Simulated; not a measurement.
# ZrO2 (P2_1/c): band gap by G0W0 on HSE06

Wanted: the gap of ZrO2 (P2_1/c) with a many-body correction, and the time that it takes.

Calculated with an electronic-structure code; HSE06, then G0W0 on it, plane waves, PAW.

**What was measured.**

- Gap 4.85 eV: direct optical gap from Tauc plot, main transition; UV-vis diffuse reflectance, Tauc plot; powder (white zirconia pyrolysed in air at 1400 C, pure monoclinic) (“Dominating role of crystal structure over defect chemistry in black and white zirconia on visible light photocatalytic activity”, 2018, pmc:5882956).

- Gap 4.61 eV: direct optical gap from Tauc plot, main transition; UV-vis diffuse reflectance, Tauc plot; powder (white zirconia pyrolysed in air at 900 C, about 1% tetragonal, some free carbon) (“Dominating role of crystal structure over defect chemistry in black and white zirconia on visible light photocatalytic activity”, 2018, pmc:5882956).

Report form: the programs' logs are mostly left out.

In doubt: masses and optical values from hybrid runs of this build are listed as unsure (step 3), which bears on the screening that GW takes from such a start.

## 1. The starting structure

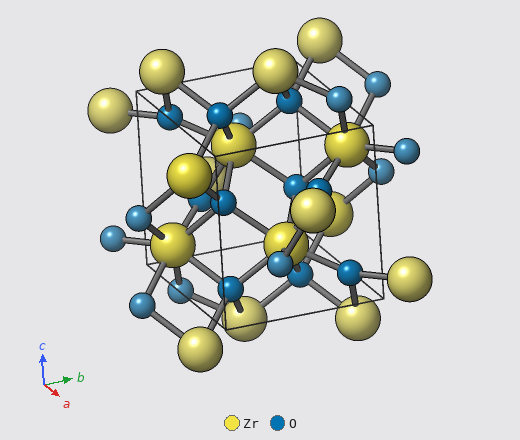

Start, viewed slightly off an axis; zirconium yellow, oxygen blue. Some periodic images of atoms are drawn too.

Coordinates:

```cif
data_structure
_symmetry_space_group_name_H-M 'P2_1/c'
_symmetry_Int_Tables_number 14
_cell_length_a 5.1487
_cell_length_b 5.2023
_cell_length_c 5.3231
_cell_angle_alpha 90.000
_cell_angle_beta 99.164
_cell_angle_gamma 90.000
_cell_volume 140.76
loop_
_atom_site_label
_atom_site_type_symbol
_atom_site_symmetry_multiplicity
_atom_site_Wyckoff_symbol
_atom_site_fract_x
_atom_site_fract_y
_atom_site_fract_z
_atom_site_occupancy
Zr1 Zr 4 e 0.27620 0.03970 0.20900 1
O1 O 4 e 0.44900 0.75590 0.47920 1
O2 O 4 e 0.06940 0.33150 0.34630 1
```

The cell and positions come from the Crystallography Open Database and are kept as given unless a step says otherwise. The default PAW set here is soft_2. Its files were made with PBE.

## 2. HSE06 levels on the mesh and at listed points

HSE06 mixes in a quarter of exact exchange at short range.

This step: DFT, HSE06, plane waves, PAW.

The input, input.yaml:

```yaml
crystal:
  lattice:
    - [5.1487, 0.0, 0.0]
    - [0.0, 5.2023, 0.0]
    - [-0.8477618041, 0.0, 5.2551587544]
  atoms:
    - { symbol: Zr, position: [0.2762, 0.0397, 0.209] }
    - { symbol: Zr, position: [0.7238, 0.5397, 0.291] }
    - { symbol: Zr, position: [0.7238, 0.9603, 0.791] }
    - { symbol: Zr, position: [0.2762, 0.4603, 0.709] }
    - { symbol: O, position: [0.449, 0.7559, 0.4792] }
    - { symbol: O, position: [0.551, 0.2559, 0.0208] }
    - { symbol: O, position: [0.551, 0.2441, 0.5208] }
    - { symbol: O, position: [0.449, 0.7441, 0.9792] }
    - { symbol: O, position: [0.0694, 0.3315, 0.3463] }
    - { symbol: O, position: [0.9306, 0.8315, 0.1537] }
    - { symbol: O, position: [0.9306, 0.6685, 0.6537] }
    - { symbol: O, position: [0.0694, 0.1685, 0.8463] }
kpoints:
  mp_grid: { grid: [4, 4, 4] }
  band_path:
    path:
      - [0.0, 0.0, 0.0]
      - [0.0, 0.5, 0.0]
      - [0.0, 0.5, 0.5]
      - [0.0, 0.0, 0.5]
      - [-0.5, 0.0, 0.5]
      - [-0.5, 0.5, 0.5]
      - [-0.5, 0.5, 0.0]
      - [-0.5, 0.0, 0.0]
    npoints: 1
hamiltonian:
  xc: hse06
scf:
  occupations: { method: fixed }
  n_extra_bands: 8
output:
  eigenvalues: true
```

Launch:

```bash
dft run input.yaml --threads 32 --pin off --max-ram 129024MiB --backend cuda --events-out ev --progress --plain --runs-dir out --devices 1 --max-vram 157GiB  # rebuilt from the run's record
```

Run time: 9.4 s. Hardware: 1 × NVIDIA GB200 with 32 threads of Arm Neoverse V2, shared host; peak memory 1.8 GiB.

Numbers from this step:

* gap: 5.218 eV
* valence top at: Γ
* conduction bottom at: Y_2
* least direct gap: 5.294 eV
* exact-exchange fraction: 0.25

Over mesh and listed points the gap is 5.218 eV, from k = Γ to k = (-0.500, 0.000, 0.000). The least direct gap found is 5.294 eV, at k = (-0.500, 0.000, 0.000).

## 3. The quasiparticle correction

G0W0 replaces the xc potential by a self-energy built once from the orbitals of the start. Levels are corrected in the window of bands that the input names, at points of the mesh.

This step: G0W0 on HSE06, plane waves, PAW.

input.yaml, as its differences from that of step 2:

```diff
@@ -20,19 +20,12 @@
   mp_grid: { grid: [4, 4, 4] }
-  band_path:
-    path:
-      - [0.0, 0.0, 0.0]
-      - [0.0, 0.5, 0.0]
-      - [0.0, 0.5, 0.5]
-      - [0.0, 0.0, 0.5]
-      - [-0.5, 0.0, 0.5]
-      - [-0.5, 0.5, 0.5]
-      - [-0.5, 0.5, 0.0]
-      - [-0.5, 0.0, 0.0]
-    npoints: 1
 hamiltonian:
   xc: hse06
+  pseudopotentials: { kind: paw, source: dft }
 scf:
   occupations: { method: fixed }
-  n_extra_bands: 8
-output:
-  eigenvalues: true
+gw:
+  n_empty_bands: 972
+  ecut_chi: 210.0
+  qp_bands: [v4, c4]
+  qp_kpoints: band_edges
+  screening: { model: contour_deformation }
```

The job ended after 6.4 min (1 × NVIDIA GB200 with 32 threads; peak memory 11 GiB; 17 min of CPU time).

This step gave:

* bands summed: 1020
* RPA ε∞ on this mesh (eigenvalues): 3.799, 4.058, 4.088
* plane waves in the screening matrix: 973
* q-points in the mesh: 64
* G0W0 gap over the corrected points: 5.808 eV
* k of the valence top: 0, 0, 0
* k of the conduction bottom: -0.5, 0, 0
* starting gap on the mesh: 5.219 eV
* Z at the valence top: 0.7804
* Z at the conduction bottom: 0.8318
* least direct G0W0 gap over the corrected points: 5.887 eV

Over 24 of 30 irreducible mesh points the G0W0 gap is 5.808 eV, from k = Γ to k = (-0.500, 0.000, 0.000). The HSE06 gap of this run on the mesh is 5.219 eV. The two states that bound the G0W0 gap lie that far apart at the start, so the correction of the gap is 5.808 − 5.219 = +0.589 eV. The start of this run differs from the step before in files (soft_2 PAW and hard PAW) and plane-wave cutoff (420 eV and 930 eV).

Labels follow the order of the start: v1 is the top filled band, c1 the lowest empty one; levels that stay degenerate share a row, the window can cut a multiplet, doubted levels are not marked in this list, bands outside the window were not corrected, and the list may be a part of the corrected levels. The levels before and after the correction (eV, zero at the valence-band top of each column):

|  | conduction bottom | valence top |
| --- | --- | --- |
| HSE06 | 5.22 | 0.00 |
| G0W0 | 5.81 | 0.00 |

|  | level | occupation | energy (eV) |
| --- | --- | --- | --- |
| HSE06 | Γ v3 | 2 | -0.548 |
| HSE06 | Γ v2 | 2 | -0.249 |
| HSE06 | Γ v1 | 2 | 0.000 |
| HSE06 | Γ c1 | 0 | 5.612 |
| HSE06 | Γ c2 | 0 | 6.027 |
| HSE06 | Γ c3 | 0 | 6.277 |
| HSE06 | (-0.5 0 0) v3 | 2 | -0.587 |
| HSE06 | (-0.5 0 0) v2 | 2 | -0.451 |
| HSE06 | (-0.5 0 0) v1 | 2 | -0.075 |
| HSE06 | (-0.5 0 0) c1 | 0 | 5.219 |
| HSE06 | (-0.5 0 0) c2 | 0 | 6.172 |
| HSE06 | (-0.5 0 0) c3 | 0 | 6.202 |
| G0W0 | Γ v3 | 2 | -0.565 |
| G0W0 | Γ v2 | 2 | -0.253 |
| G0W0 | Γ v1 | 2 | 0.000 |
| G0W0 | Γ c1 | 0 | 6.159 |
| G0W0 | Γ c2 | 0 | 6.662 |
| G0W0 | Γ c3 | 0 | 6.885 |
| G0W0 | (-0.5 0 0) v3 | 2 | -0.620 |
| G0W0 | (-0.5 0 0) v2 | 2 | -0.465 |
| G0W0 | (-0.5 0 0) v1 | 2 | -0.080 |
| G0W0 | (-0.5 0 0) c1 | 0 | 5.808 |
| G0W0 | (-0.5 0 0) c2 | 0 | 6.798 |
| G0W0 | (-0.5 0 0) c3 | 0 | 6.831 |

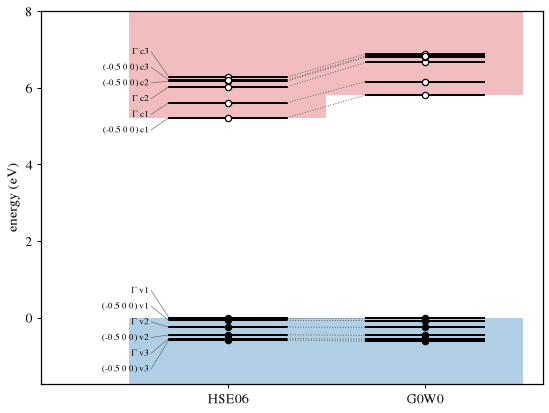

Levels before and after the correction. Shaded: valence and conduction bands. Filled marks are occupied levels, open marks empty ones.

The parts of the quasiparticle energy for the two states that bound the G0W0 gap, in eV on the run's own scale (QP = start + Σx + Σc − Vxc, with Σc at the quasiparticle energy):

| edge | k | band | start | Σx | Σc | Vxc | Z | QP |
| --- | --- | --- | --- | --- | --- | --- | --- | --- |
| valence top | Γ | 48 | 9.412 | −25.814 | 3.927 | −21.733 | 0.780 | 9.258 |
| conduction bottom | (-0.500, 0.000, 0.000) | 49 | 14.631 | −10.469 | −4.802 | −15.707 | 0.832 | 15.066 |

For a hybrid start, Vxc holds its share of exact exchange.

## 4. Spin-orbit coupling

This run has two-component orbitals with spin-orbit coupling.

This step: DFT, HSE06 with spin-orbit coupling, plane waves, PAW.

input.yaml, as its differences from that of step 3:

```diff
@@ -20,12 +20,22 @@
   mp_grid: { grid: [4, 4, 4] }
+  band_path:
+    path:
+      - [0.0, 0.0, 0.0]
+      - [0.0, 0.5, 0.0]
+      - [0.0, 0.5, 0.5]
+      - [0.0, 0.0, 0.5]
+      - [-0.5, 0.0, 0.5]
+      - [-0.5, 0.5, 0.5]
+      - [-0.5, 0.5, 0.0]
+      - [-0.5, 0.0, 0.0]
+    npoints: 1
 hamiltonian:
   xc: hse06
-  pseudopotentials: { kind: paw, source: dft }
 scf:
   occupations: { method: fixed }
-gw:
-  n_empty_bands: 972
-  ecut_chi: 210.0
-  qp_bands: [v4, c4]
-  qp_kpoints: band_edges
-  screening: { model: contour_deformation }
+  n_extra_bands: 16
+magnetization:
+  noncollinear: true
+  spin_orbit: true
+output:
+  eigenvalues: true
```

Wall time 40 s (1 × NVIDIA GB200 with 32 threads); peak memory 5.1 GiB; 9.7 min of CPU time.

This step gave:

```
gap                     : 5.219 eV
valence top at          : Γ
conduction bottom at    : Y_2
least direct gap        : 5.294 eV
exact-exchange fraction : 0.25
```

Over mesh and listed points the gap is 5.219 eV, from k = Γ to k = (-0.500, 0.000, 0.000). The least direct gap found is 5.294 eV, at k = (-0.500, 0.000, 0.000). HSE06+SOC against HSE06: 5.219 − 5.218 = +0.001 eV, with the same mesh, set of files (read in its fully relativistic form for the spin-orbit run) and cutoff, and both edges at the same k points. The spin-orbit run sees mesh and listed points alone, so its gap is an upper bound: the coupling can move an edge off these points, and the change over the zone, its sign included where it is small, is not known.

## 5. The runs together

Each gap is the least one over the points named; times are wall times on shared hosts, not benchmarks. A G0W0 time includes the run's own self-consistent start. Runs with listed points see these and the mesh alone, so an edge that moves elsewhere is missed.

| level | mesh | files, cutoff | bands summed, screening | points | gap (eV) | valence top | conduction bottom | least direct gap (eV) | time |
| --- | --- | --- | --- | --- | --- | --- | --- | --- | --- |
| HSE06 | 4×4×4 | soft_2 PAW, 420 eV | - | mesh and listed points | 5.218 | Γ | (-0.500, 0.000, 0.000) | 5.294 | 9.4 s |
| HSE06+SOC | 4×4×4 | soft_2 PAW, 420 eV | - | mesh and listed points | 5.219 | Γ | (-0.500, 0.000, 0.000) | 5.294 | 40 s |
| G0W0@HSE06 | 4×4×4 | hard PAW, 930 eV | 1020, 210 eV | 24 of 30 irreducible mesh points | 5.808 | Γ | (-0.500, 0.000, 0.000) | 5.887 | 6.4 min |

Computed less measured, in eV, for the reports listed at the start; nothing is added to the computed values:

| row | computed (eV) | 4.85 eV (2018) | 4.61 eV (2018) |
| --- | --- | --- | --- |
| HSE06, gap | 5.218 | +0.368 | +0.608 |
| HSE06+SOC, gap | 5.219 | +0.369 | +0.609 |
| G0W0@HSE06, gap | 5.808 | +0.958 | +1.198 |
| G0W0@HSE06, least direct gap | 5.887 | +1.037 | +1.277 |

## 6. What came out

```json
{
 "HSE06 gap over mesh and listed points": "5.218 eV, from k = Γ to k = (-0.500, 0.000, 0.000)",
 "G0W0@HSE06 gap over 24 of 30 irreducible mesh points": "5.808 eV, from k = Γ to k = (-0.500, 0.000, 0.000)",
 "HSE06+SOC gap over mesh and listed points": "5.219 eV",
 "GW settings": "4×4×4 mesh, 972 empty bands, screening to 210 eV, hard PAW files",
 "known limits": "finite bands, screening cutoff and k mesh; no spin-orbit coupling in G0W0"
}
```

In words: Over 24 of 30 irreducible mesh points the G0W0 gap is 5.808 eV, from k = Γ to k = (-0.500, 0.000, 0.000). The HSE06 gap of this run on the mesh is 5.219 eV. The two states that bound the G0W0 gap lie that far apart at the start, so the correction of the gap is 5.808 − 5.219 = +0.589 eV. The valence state moves by 9.258 − 9.412 = −0.154 eV and the conduction state by 15.066 − 14.631 = +0.435 eV, on the run's own scale; how far single levels stand from their limit in bands is not shown. Both edges that HSE06 shows over mesh and listed points lie at k points where levels were corrected. Levels at other points were not corrected, so a lower G0W0 gap elsewhere in the zone is not ruled out. No second run with other bands and screening cutoff is shown, so the distance to the basis limit is not known. On another start, G0W0@LDA runs of this series (4×4×4 mesh, hard PAW; not shown as steps) give 5.189 eV with 521 bands and 130 eV, 5.285 eV with 1020 bands and 210 eV and 5.363 eV with 1964 bands and 330 eV. G0W0 on other starts in this series, not shown as steps and not all at these settings: 5.285 eV on LDA (4×4×4, hard PAW, 1020 bands, 210 eV) and 6.037 eV on PBE0 (4×4×4, hard PAW, 1020 bands, 210 eV). HSE06+SOC against HSE06: 5.219 − 5.218 = +0.001 eV, with the same mesh, set of files (read in its fully relativistic form for the spin-orbit run) and cutoff, and both edges at the same k points. The spin-orbit run sees mesh and listed points alone, so its gap is an upper bound: the coupling can move an edge off these points, and the change over the zone, its sign included where it is small, is not known. What spin-orbit coupling does to the G0W0 levels was not computed, so no sum with the G0W0 gap is formed. Against experiment, G0W0@HSE06 at 5.808 eV lies +0.958 eV from 4.85 eV (2018) and +1.198 eV from 4.61 eV (2018). The reports themselves run from 4.61 eV to 4.85 eV. The differences hold parts that these runs do not separate: finite bands, cutoffs and mesh, points of the zone that were not corrected, the start of G0W0, spin-orbit coupling missing from it, static nuclei, no electron-hole attraction, and what each experiment reads as the gap. How much each gives is not known from the steps shown. The G0W0 runs are scalar-relativistic. No pair of G0W0 runs that differ in the mesh alone is shown (4×4×4 is a supercell whose nearest images lie 21 Å apart), so the error from the mesh is not known here. G0W0 is shown with one set of atomic data (hard PAW), so the error from the files is not known here.

[Paths, hosts, dates, memory and timing lines, banners, echoed tables and standing remarks are left out of the program output.]

[Logs are printed without paths, hosts, clocks, repeated set-up lines and the standing remarks that a program may print on its own settings, such as how far it seeks lower states.]

[Runs of the session that timed out or met a known fault of the program may be left out.]

[Cells called generated may have been cut or substituted from an entry of the Crystallography Open Database or the Materials Project.]

[Hosts, paths, dates, database ids (printed as entryN), source tags and the programs' standing remarks are cut or masked in the printed files.]

[Where an RPA ε∞ is given, it is that of the G0W0 mesh and is not shown converged in it. Names of k-points follow the symmetry that the program found, which can be lower than the space group named. Band edges on a path are those of the sampled points; other points can move an edge, and change direct to indirect where valleys lie close.]

[Hybrid gaps are those of their k-mesh and are not shown converged in it.]
